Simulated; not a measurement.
## LiF (Fm-3m): Ag_Li, q = −1

Aim: the structure, spin and electronic states of Ag_Li in LiF (Fm-3m) with charge −1. The model is a cell of 54 host atoms with 1 Li taken out and 1 Ag put in.

Calculated with an electronic-structure code; plane-wave PAW DFT, PBEsol; relaxation and single points of a defect supercell at fixed charge in a uniform background.

### 1. Set-up

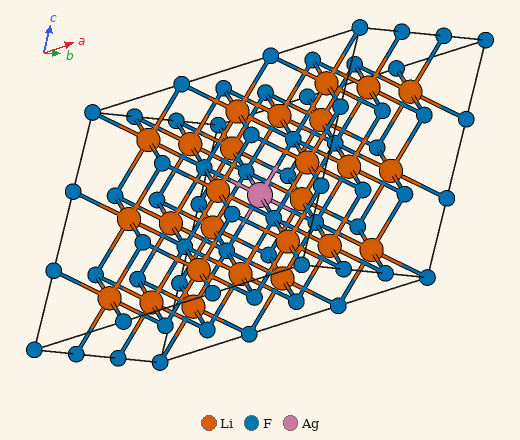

The cell as given, slightly off an axis (lithium orange, fluorine blue, silver pink). Bonds to atoms that aren't drawn are left out. Some periodic images of atoms are drawn too.

The cell holds 54 atoms: 26 Li, 27 F and 1 Ag. Its edges and angles: a = 8.499 Å, b = 8.499 Å, c = 8.499 Å, α = 60.0°, β = 60.0°, γ = 60.0°. It derives from LiF (space group Fm-3m). Nearest the centre at fractional (0.667, 0.667, 0.333): Ag51 at 0.00 Å, F28 at 2.00 Å, F34 at 2.00 Å, F32 at 2.00 Å, F44 at 2.00 Å, F46 at 2.00 Å, F50 at 2.00 Å, Li13 at 2.83 Å. The cell carries charge −1.

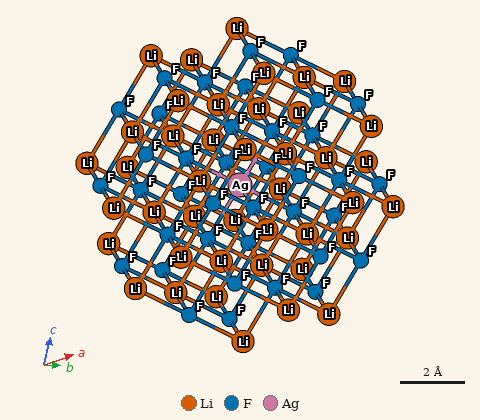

The atoms within 5 Å of the centre.

Screening for the image-charge correction: ε∞ = 2.09, ε0 = 9.46, from a response run on this crystal (DFPT, PBEsol) at that run's own cell.

The cell's shortest repeat is 8.5 Å.

The run is spin-polarised, with the moment locked to 1 μB.

### 2. Geometry, PBEsol

Random displacements of about 0.05 Å break the site symmetry at the start, so that the relaxation can reach a distorted minimum if there is one. Forces are taken at one point at (¼, ¼, ¼). The cell holds 1 electron more than the neutral one, with a uniform background that keeps it neutral on the whole. The electron count is odd, so at least one spin is unpaired; this run locks the moment at 1 μB.

Input file qm1_M1.relax/input.yaml:

```yaml
crystal:
  lattice:
    - [0.0, 6.00988155, 6.00988155]
    - [6.00988155, 0.0, 6.00988155]
    - [6.00988155, 6.00988155, 0.0]
  atoms:
    - { symbol: Li, position: [0.0, 0.0, 0.0] }
    - { symbol: F, position: [0.16666667, 0.16666667, 0.16666667] }
    - { symbol: Li, position: [0.0, 0.0, 0.33333333] }
    - { symbol: F, position: [0.16666667, 0.16666667, 0.5] }
    - { symbol: Li, position: [0.0, 0.0, 0.66666667] }
    - { symbol: F, position: [0.16666667, 0.16666667, 0.83333333] }
    - { symbol: Li, position: [0.0, 0.33333333, 0.0] }
    - { symbol: F, position: [0.16666667, 0.5, 0.16666667] }
    - { symbol: Li, position: [0.0, 0.33333333, 0.33333333] }
    - { symbol: F, position: [0.16666667, 0.5, 0.5] }
    - { symbol: Li, position: [0.0, 0.33333333, 0.66666667] }
    - { symbol: F, position: [0.16666667, 0.5, 0.83333333] }
    - { symbol: Li, position: [0.0, 0.66666667, 0.0] }
    - { symbol: F, position: [0.16666667, 0.83333333, 0.16666667] }
    - { symbol: Li, position: [0.0, 0.66666667, 0.33333333] }
    - { symbol: F, position: [0.16666667, 0.83333333, 0.5] }
    - { symbol: Li, position: [0.0, 0.66666667, 0.66666667] }
    - { symbol: F, position: [0.16666667, 0.83333333, 0.83333333] }
    - { symbol: Li, position: [0.33333333, 0.0, 0.0] }
    - { symbol: F, position: [0.5, 0.16666667, 0.16666667] }
    - { symbol: Li, position: [0.33333333, 0.0, 0.33333333] }
    - { symbol: F, position: [0.5, 0.16666667, 0.5] }
    - { symbol: Li, position: [0.33333333, 0.0, 0.66666667] }
    - { symbol: F, position: [0.5, 0.16666667, 0.83333333] }
    - { symbol: Li, position: [0.33333333, 0.33333333, 0.0] }
    - { symbol: F, position: [0.5, 0.5, 0.16666667] }
    - { symbol: Li, position: [0.33333333, 0.33333333, 0.33333333] }
    - { symbol: F, position: [0.5, 0.5, 0.5] }
    - { symbol: Li, position: [0.33333333, 0.33333333, 0.66666667] }
    - { symbol: F, position: [0.5, 0.5, 0.83333333] }
    - { symbol: Li, position: [0.33333333, 0.66666667, 0.0] }
    - { symbol: F, position: [0.5, 0.83333333, 0.16666667] }
    - { symbol: Li, position: [0.33333333, 0.66666667, 0.33333333] }
    - { symbol: F, position: [0.5, 0.83333333, 0.5] }
    - { symbol: Li, position: [0.33333333, 0.66666667, 0.66666667] }
    - { symbol: F, position: [0.5, 0.83333333, 0.83333333] }
    - { symbol: Li, position: [0.66666667, 0.0, 0.0] }
    - { symbol: F, position: [0.83333333, 0.16666667, 0.16666667] }
    - { symbol: Li, position: [0.66666667, 0.0, 0.33333333] }
    - { symbol: F, position: [0.83333333, 0.16666667, 0.5] }
    - { symbol: Li, position: [0.66666667, 0.0, 0.66666667] }
    - { symbol: F, position: [0.83333333, 0.16666667, 0.83333333] }
    - { symbol: Li, position: [0.66666667, 0.33333333, 0.0] }
    - { symbol: F, position: [0.83333333, 0.5, 0.16666667] }
    - { symbol: Li, position: [0.66666667, 0.33333333, 0.33333333] }
    - { symbol: F, position: [0.83333333, 0.5, 0.5] }
    - { symbol: Li, position: [0.66666667, 0.33333333, 0.66666667] }
    - { symbol: F, position: [0.83333333, 0.5, 0.83333333] }
    - { symbol: Li, position: [0.66666667, 0.66666667, 0.0] }
    - { symbol: F, position: [0.83333333, 0.83333333, 0.16666667] }
    - { symbol: Ag, position: [0.66666667, 0.66666667, 0.33333333] }
    - { symbol: F, position: [0.83333333, 0.83333333, 0.5] }
    - { symbol: Li, position: [0.66666667, 0.66666667, 0.66666667] }
    - { symbol: F, position: [0.83333333, 0.83333333, 0.83333333] }
  host:
    repeats: [3, 3, 3]
    atoms:
      - { symbol: Li, position: [0.0, 0.0, 0.0] }
      - { symbol: F, position: [0.5, 0.5, 0.5] }
total_charge: -1
basis:
  ecutwfc: 420
  xc_grid: 2
hamiltonian:
  xc: pbesol
  pseudopotentials: { kind: paw, paw: { folder: soft_1 }, xc_functional: pbe }
kpoints:
  mp_grid: { grid: [1, 1, 1], shift: [0.25, 0.25, 0.25] }
magnetization:
  spin_polarized: true
  initial_magnetization: 1
  spin_locking: { lock_magnetization: hard }
scf:
  occupations: { method: fixed }
  max_iter: 100
output:
  forces: true
  charged_corrections:
    epsilon: 2.09
    static_epsilon: 9.46
    defect_position: [0.666667, 0.666667, 0.333333]
relax:
  f_tol: 0.02
  max_steps: 80
  random_displacement: { amplitude: 0.05, seed: 1377 }
checkpoint:
  write: "../qm1_M1.relax.run"
  compress: false
  write_wavefunctions: true
  write_every: 100000
```

The run is started by

```console
$ dft run input.yaml --threads 4 --pin off --max-ram 7536MiB --backend cpu --events-out ev --progress --plain --runs-dir out
```

Numbers of over 12 decimals in the logs are rounded to 6 here.

Log:

```text
[... repeated set-up lines and file paths are left out, and long positions are rounded to six places ...]
Engine: dft, aarch64-unknown-linux-gnu
Pseudopotentials: kind: paw
Pseudopotential: Li, paw, valence charge 3, recommended cutoff 420 eV (normal), soft_1/Li.paw
Pseudopotential: F, paw, valence charge 7, recommended cutoff 420 eV (normal), soft_1/F.paw
Pseudopotential: Ag, paw, valence charge 19, recommended cutoff 420 eV (normal), soft_1/Ag.paw
Functional definition: PBEsol
  exchange = pbesol_x
  correlation = pbesol_c
Crystal: 54 atoms, lattice volume = 434.138 Å³
Basis set: ecut = 420 eV, 8441 PW (Γ), exchange–correlation on 120×120×120 points (8 copies of the dense FFT grid, shifted against one another)
Bands: 198, of which v1, the nominal top of the filled ones, is band 144 counted from 1 (143 counted from 0)
Symmetry: 1 space group operations
k-points: 1
Non-local potential: Li, projectors of the file, l = 0: 3, l = 1: 2, l = 2: 1
Non-local potential: F, projectors of the file, l = 0: 2, l = 1: 2, l = 2: 1
Non-local potential: Ag, projectors of the file, l = 0: 3, l = 1: 2, l = 2: 2, l = 3: 1
PAW form: soft (Blöchl's): semilocal exchange-correlation on the pseudo side does not see the compensation charge
PAW frozen core: F, regenerated for the run's functional, and the local potential with it (the file was generated under x = pbe(κ = 0.804, μ = 0.219515), c = pbe(β = 0.066725))
PAW frozen core: Ag, regenerated for the run's functional, and the local potential with it (the file was generated under x = pbe(κ = 0.804, μ = 0.219515), c = pbe(β = 0.066725))
PAW one-centre angular grid: Li, 110 points (default); XC on 64 Gauss nodes
PAW one-centre angular grid: F, 110 points (default); XC on 64 Gauss nodes
PAW one-centre angular grid: Ag, 590 points (default); XC on 64 Gauss nodes
Initial density: superposition of atomic densities (chi_scale 0.1, normalization cell, long waves kept (reshape's long-wave potential 0.70 eV rms))
Starting moments: Σ|m| = 1 μB on 54 of 54 sites
Initial wavefunctions: pseudopotential atomic-orbital guess
Functional: x = pbesol(κ = 0.804, μ = 0.123457), c = pbesol(β = 0.046)
SCF iter   1: F=—  HF=-34493.871769 eV  |F-HF|=—  |Δ(HF+E_count)|=         —  Δρ=5.81e-2 (↑5.81e-2 ↓5.81e-2)  dr2=6.18e1  dr2_m=1.03e-1  M=1.000 μB ∫|m|=1.011 μB  β_m=0.30  ethr=3.10e-3  ⟨swp⟩=5.0  Hψ=1360  notcnv=0  defer=94
preconditioner: auto → Resta (q_TF=auto, 2.546 Å⁻¹)  ε∞=2.9  [insulator: Δε(μ)=2.379 eV  Ē_g=18.761 eV  n_scr=112 (ndim 8)  ℏωp=26.1 eV  f_vac=0.000  ε∞_Penn≈2.9]
spin=Collinear: Resta preconditioning applied to the charge; magnetization (m = ρ↑ − ρ↓) channel mixes plain (no charge-response kernel on spin).
SCF iter   2: F=—  HF=-34479.747598 eV  |F-HF|=—  |Δ(HF+E_count)|=    1.41e1  Δρ=3.00e-2 (↑2.89e-2 ↓3.00e-2)  dr2=1.90e1  dr2_m=2.67e-2  M=1.000 μB ∫|m|=1.007 μB  β_m=0.45  ethr=3.10e-3  ⟨swp⟩=3.0  Hψ=723  notcnv=0  defer=98
SCF iter   3: F=—  HF=-34475.763356 eV  |F-HF|=—  |Δ(HF+E_count)|=    3.98e0  Δρ=1.01e-2 (↑9.72e-3 ↓1.01e-2)  dr2=1.05e0  dr2_m=8.67e-3  M=1.000 μB ∫|m|=1.026 μB  β_m=0.57  ethr=3.10e-3  ⟨swp⟩=3.0  Hψ=730  notcnv=0  defer=95
SCF iter   4: F=—  HF=-34475.831358 eV  |F-HF|=—  |Δ(HF+E_count)|=   6.80e-2  Δρ=4.35e-3 (↑3.75e-3 ↓4.35e-3)  dr2=2.31e-1  dr2_m=2.09e-3  M=1.000 μB ∫|m|=1.031 μB  β_m=0.60  ethr=3.66e-4  ⟨swp⟩=2.0  Hψ=704  notcnv=0  defer=104
SCF iter   5: F=—  HF=-34475.835146 eV  |F-HF|=—  |Δ(HF+E_count)|=   3.79e-3  Δρ=8.41e-4 (↑7.62e-4 ↓8.41e-4)  dr2=8.51e-3  dr2_m=3.13e-4  M=1.000 μB ∫|m|=1.035 μB  β_m=0.76  ethr=8.05e-5  ⟨swp⟩=3.0  Hψ=703  notcnv=0  defer=105
SCF iter   6: F=—  HF=-34475.840140 eV  |F-HF|=—  |Δ(HF+E_count)|=   4.99e-3  Δρ=2.92e-4 (↑2.92e-4 ↓2.90e-4)  dr2=9.62e-4  dr2_m=1.15e-5  M=1.000 μB ∫|m|=1.036 μB  β_m=0.79  ethr=2.96e-6  ⟨swp⟩=2.0  Hψ=595  notcnv=0  defer=105
SCF iter   7: F=—  HF=-34475.840268 eV  |F-HF|=—  |Δ(HF+E_count)|=   1.28e-4  Δρ=1.53e-4 (↑1.53e-4 ↓1.41e-4)  dr2=2.04e-4  dr2_m=1.61e-6  M=1.000 μB ∫|m|=1.036 μB  β_m=0.69  ethr=3.35e-7  ⟨swp⟩=2.0  Hψ=595  notcnv=0  defer=105
SCF iter   8: F=—  HF=-34475.840245 eV  |F-HF|=—  |Δ(HF+E_count)|=   2.34e-5  Δρ=3.15e-5 (↑3.02e-5 ↓3.15e-5)  dr2=1.20e-5  dr2_m=3.13e-7  M=1.000 μB ∫|m|=1.036 μB  β_m=0.83  ethr=7.10e-8  ⟨swp⟩=2.0  Hψ=503  notcnv=0  defer=105
SCF iter   9: F=-34475.840247 eV  HF=-34475.840247 eV  |F-HF|=2.04e-7  |Δ(HF+E_count)|=   2.09e-6  Δρ=5.72e-6 (↑5.72e-6 ↓5.50e-6)  dr2=4.08e-7  dr2_m=2.57e-9  M=1.000 μB ∫|m|=1.036 μB  ethr=3.48e-9  ⟨swp⟩=3.0  Hψ=978  notcnv=0
SCF 1 converged in 9 iterations: F = -34475.840247 eV  dr2 = 4.08e-7
  greatest PAW one-centre occupation: 1.001 electrons in one spin orbital (limit 2), on the Ag atom at site 50 (counted from 0), in its partial waves of l = 1
relax step   1: F+E_penalty+E_count = -34475.84024669 eV  Δ(F+E_penalty+E_count) = +0.000e0 eV  max|allowed force component| = 6.846e0 eV/Å  Δτ_max = 0.0000 Å  (9 SCF iters, dr2 threshold 1.00e-5 eV, accepted)
[... the SCF cycles and remarks between the steps are left out from here to the last step ...]
relax step   2: F+E_penalty+E_count = -34479.95242240 eV  Δ(F+E_penalty+E_count) = -4.112e0 eV  max|allowed force component| = 2.993e0 eV/Å  Δτ_max = 0.1873 Å  (6 SCF iters, dr2 threshold 1.00e-4 eV, accepted)
relax step   3: F+E_penalty+E_count = -34481.45009936 eV  Δ(F+E_penalty+E_count) = -1.498e0 eV  max|allowed force component| = 1.814e-1 eV/Å  Δτ_max = 0.1964 Å  (6 SCF iters, dr2 threshold 1.00e-4 eV, accepted)
relax step   4: F+E_penalty+E_count = -34481.49419860 eV  Δ(F+E_penalty+E_count) = -4.410e-2 eV  max|allowed force component| = 2.272e-2 eV/Å  Δτ_max = 0.0359 Å  (6 SCF iters, dr2 threshold 2.06e-6 eV, accepted)
SCF iter   1: F=—  HF=-34481.494011 eV  |F-HF|=—  |Δ(HF+E_count)|=         —  Δρ=1.83e-4 (↑1.76e-4 ↓1.83e-4)  dr2=2.60e-4  dr2_m=2.54e-6  M=1.000 μB ∫|m|=1.041 μB  β_m=0.30  ethr=1.11e-6  ⟨swp⟩=4.0  Hψ=737  notcnv=0  defer=103
SCF iter   2: F=—  HF=-34481.494051 eV  |F-HF|=—  |Δ(HF+E_count)|=   4.00e-5  Δρ=1.28e-4 (↑1.20e-4 ↓1.28e-4)  dr2=1.21e-4  dr2_m=1.29e-6  M=1.000 μB ∫|m|=1.041 μB  β_m=0.60  ethr=9.05e-8  ⟨swp⟩=2.0  Hψ=417  notcnv=0  defer=96
SCF iter   3: F=—  HF=-34481.494091 eV  |F-HF|=—  |Δ(HF+E_count)|=   4.02e-5  Δρ=2.30e-5 (↑2.23e-5 ↓2.30e-5)  dr2=6.62e-6  dr2_m=3.56e-8  M=1.000 μB ∫|m|=1.041 μB  β_m=0.59  ethr=4.22e-8  ⟨swp⟩=2.5  Hψ=470  notcnv=0  defer=92
SCF iter   4: F=—  HF=-34481.494679 eV  |F-HF|=—  |Δ(HF+E_count)|=   5.88e-4  Δρ=5.72e-6 (↑5.61e-6 ↓5.72e-6)  dr2=5.08e-7  dr2_m=1.80e-9  M=1.000 μB ∫|m|=1.041 μB  β_m=0.68  ethr=2.30e-9  ⟨swp⟩=2.0  Hψ=531  notcnv=0  defer=92
SCF iter   5: F=-34481.494679 eV  HF=-34481.494679 eV  |F-HF|=4.77e-9  |Δ(HF+E_count)|=   9.58e-9  Δρ=1.95e-6 (↑1.92e-6 ↓1.95e-6)  dr2=5.14e-8  dr2_m=1.43e-10  M=1.000 μB ∫|m|=1.041 μB  ethr=3.48e-11  ⟨swp⟩=3.0  Hψ=976  notcnv=0
SCF 5 converged in 5 iterations: F = -34481.494679 eV  dr2 = 5.14e-8
relax step   5: F+E_penalty+E_count = -34481.49467930 eV  Δ(F+E_penalty+E_count) = -4.807e-4 eV  max|allowed force component| = 9.083e-3 eV/Å  Δτ_max = 0.0030 Å  (5 SCF iters, accepted)
NSCF: frozen V_eff on 1 k-points
the band table was solved once a step of the walk had ended and its energy, with any forces and stress, was formed, with the checks that follow a solve (1865 applications of the Hamiltonian). They found nothing against the state; [...]
SCF converged after 5 iterations
Magnetization: 1.0000 μB (144.0000 up, 143.0000 down)
Absolute magnetization: 1.0541 μB (∫|ρ↑−ρ↓|, with the PAW one-centre terms)
Spin contamination: 0.0011 ħ² per cell (⟨S²⟩ above its minimum at these occupations)
Per-site moments (μB) at R_I (Å): [(0.00127877, 0.717165), (1.9091415991926945e-5, 0.823219), (0.000384888, 0.822865), [... 51 left out ...]
Free energy (F): -34481.494679 eV
Harris-Foulkes:  -34481.494679 eV  (|F-HF|=4.77e-9)
Internal energy: -34481.494679 eV  (E = F + TS)
E sigma→0 (E₀):  -34481.494679 eV
Fermi energy:    8.445269 (↑ 8.445269, ↓ 4.794605) eV
--- Per-component energies (eV) ---
  E_band       = -3305.954795
  E_kinetic    = 6305.678144
  E_local      = -20211.839809  (includes V_loc(G=0)·N_el)
  E_nonlocal   = 1902.500243
  E_hartree    = 7402.234727
  E_xc         = -2477.752763
  E_vxc        = -3198.053563  (∫ρ·V_xc dr)
  E_paw        = -9837.801871  (= ΣΔE_a)
  E_vpaw       = -2908.737112  (= ΣTr[D̂ρ^β])
  E_aug_tail   = 0.027092  (compensation charges beyond the density's cutoff)
  E_ewald      = -17566.009134
  E_core_change = 1.468692  (= ΣΔE_core)
  E_smearing   = -0.000000  (= −TS)
  E_closure    = 0.000000  (closes the sum)
  E_deformation_potential = -16.285679  (in the stress; not in F)
  Σ components = -34481.494679   (vs F -34481.494679, Δ=0.00e0)
--- Forces (eV/Å), atoms counted from 1 ---
  atom   1  Li    -0.00193549     0.00176985    -0.00500539
  atom   2  F      0.00029423     0.00084084     0.00137656
  [... 25 atoms left out ...]
  atom  28  F      0.00079343    -0.00568388    -0.00468426
  [... 3 atoms left out ...]
  atom  32  F      0.00377239    -0.00612104    -0.00260258
  [... 1 atom left out ...]
  atom  34  F      0.00338760     0.00123509     0.00461896
  atom  35  Li     0.00005927    -0.00066452    -0.00211318
  [... 8 atoms left out ...]
  atom  44  F     -0.00543804     0.00249638     0.00099254
  [... 1 atom left out ...]
  atom  46  F     -0.00254871     0.00346450     0.00908284
  atom  47  Li    -0.00137826     0.00087836    -0.00105318
  [... 2 atoms left out ...]
  atom  50  F      0.00232531     0.00568199     0.00466019
  atom  51  Ag     0.00056914     0.00039062    -0.00255190
  [... 1 atom left out ...]
  atom  53  Li    -0.00075866    -0.00044497     0.00112034
  [... 1 atom left out ...]
  max |Σ_I F_I| component: 2.95e-5 eV/Å
--- Charged-cell corrections in eV (Makov–Payne, q = -1.000 e, ε = 9.460) ---
  F (periodic)     = -34481.494679  (uncorrected; the corrections below are reported, never added to it)
  E_corr1          = +0.290309  (monopole, q²α_M/2εL)
  F Makov-Payne    = -34481.204370  (F + E_corr1; no measured alignment; for a localised charge, not one spread in a band: unchecked)
  no potential alignment in this run, which stands beside a crystal: run the host's input off dft write-host-input, and read the two finished runs by dft place-levels (neither reads a slab, a wire or a sheet, whose cell leaves a vacuum)
--- Band table (eV) ---
  k-point 0 ↑: bands = ["-83.7757", "-47.3524", "-47.3510", "-47.3505", [... 190 left out ...] "19.2748", "19.5260", "19.6003", "19.6742"]
  k-point 0 ↓: bands = ["-83.7723", "-47.3368", "-47.3352", "-47.3348", [... 190 left out ...] "19.3441", "19.5755", "19.8230", "19.8322"]
--- Relaxed structure (5 steps of the walk, 5 accepted, 0 SCFs on fresh bases) ---
  F+E_penalty+E_count = -34481.49467930 eV   max|allowed force component| = 9.083e-3 eV/Å
  atoms:
    - { symbol: Li, position: [0.006083, 0.007335, -0.006547] }
    - { symbol: F, position: [0.165902, 0.166814, 0.166713] }
    [... 25 atoms left out ...]
    - { symbol: F, position: [0.470900, 0.471392, 0.528322] }
    [... 3 atoms left out ...]
    - { symbol: F, position: [0.470646, 0.861316, 0.138171] }
    [... 1 atom left out ...]
    - { symbol: F, position: [0.470593, 0.862167, 0.529376] }
    - { symbol: Li, position: [0.333176, 0.666984, 0.666422] }
    [... 8 atoms left out ...]
    - { symbol: F, position: [0.860355, 0.471395, 0.138299] }
    [... 1 atom left out ...]
    - { symbol: F, position: [0.860857, 0.471593, 0.529739] }
    - { symbol: Li, position: [0.665953, 0.334074, 0.666515] }
    [... 2 atoms left out ...]
    - { symbol: F, position: [0.861461, 0.862671, 0.138280] }
    - { symbol: Ag, position: [0.666381, 0.667231, 0.333405] }
    [... 1 atom left out ...]
    - { symbol: Li, position: [0.665856, 0.666860, 0.666352] }
    [... 1 atom left out ...]
```

Wall time 39 s (4 threads of Arm Neoverse V1, shared host); peak memory 1.3 GiB; 2.5 min of CPU time.

The steps of the relaxation:

```
step  energy less that of the first step (eV)  largest force component (eV/Å)
   1                                   0.0000                          6.8463
   2                                  -4.1122                          2.9934
   3                                  -5.6099                          0.1814
   4                                  -5.6540                          0.0227
   5                                  -5.6544                          0.0091
```

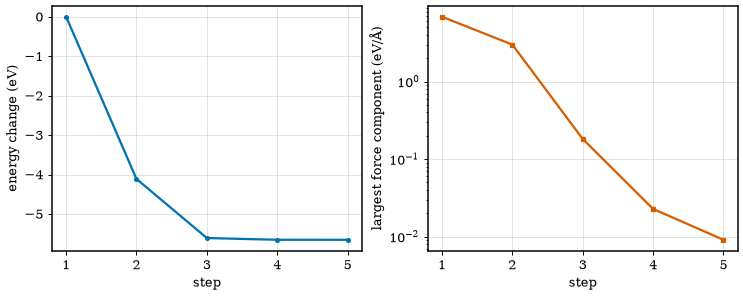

Energy and largest force along the relaxation.

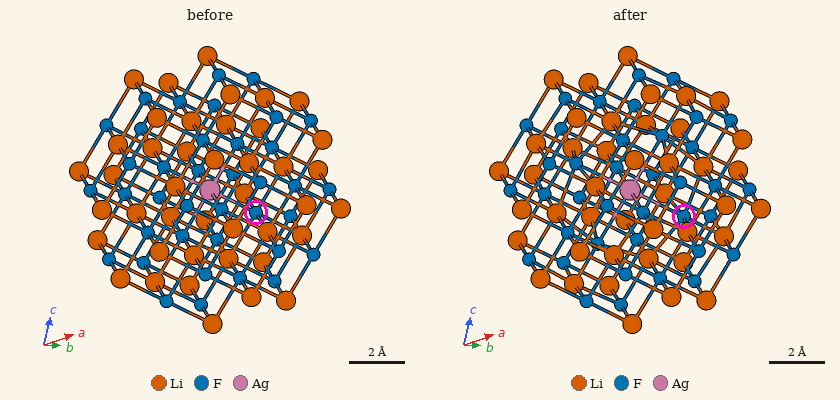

Before and after: the atoms that start within 5 Å of the centre. F50, which moves most, is ringed if it is among them.

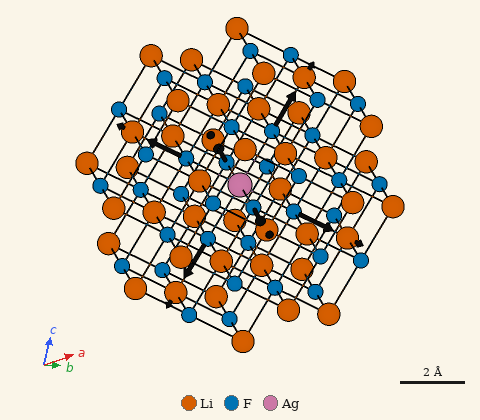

Displacements in the relaxation from the typed sites near the centre, exaggerated, the mean shift taken out; the longest in the cell stands for 0.35 Å.

The atoms that moved most (Å, from the sites as typed, ahead of the random displacement, the mean shift of all atoms taken out):

```
atom      dx      dy      dz  length
 F50   0.003   0.001   0.348   0.348
 F46   0.005   0.347  -0.002   0.347
 F34   0.347   0.002   0.000   0.347
 F44  -0.346  -0.005  -0.006   0.346
 F32  -0.006  -0.345  -0.005   0.345
 F28  -0.005  -0.002  -0.344   0.344
 Li1   0.002   0.000   0.084   0.084
Li23   0.083   0.002   0.001   0.083
```

The largest force component ends at 0.0091 eV/Å, within the tolerance of 0.02 eV/Å. The energy fell by 5.65 eV, counted from the randomly displaced start.

Neighbours of Ag51 at the end:

```
atom  distance (Å)
 F50         2.347
 F46         2.349
 F34         2.349
 F44         2.350
 F32         2.350
 F28         2.352
Li15         2.823
Li39         2.824
Li53         2.826
Li37         2.827
Li13         2.827
 Li9         2.829
Li21         2.829
Li49         2.829
Li35         2.831
Li45         2.831
```

(Continued in part 2 of 2.)

[Logs are printed without paths, hosts, clocks, repeated set-up lines and the standing remarks that a program may print on its own settings, such as how far it seeks lower states.]

[Hosts, paths, dates, database ids (printed as entryN), source tags and the programs' standing remarks are cut or masked in the printed files.]

[A defect's name tells the site on which it was built; relaxed atoms can leave that site.]

[For some hosts the program warned that the k-mesh of the response run may be too coarse for force constants and the static dielectric constant; such warnings are not shown here.]
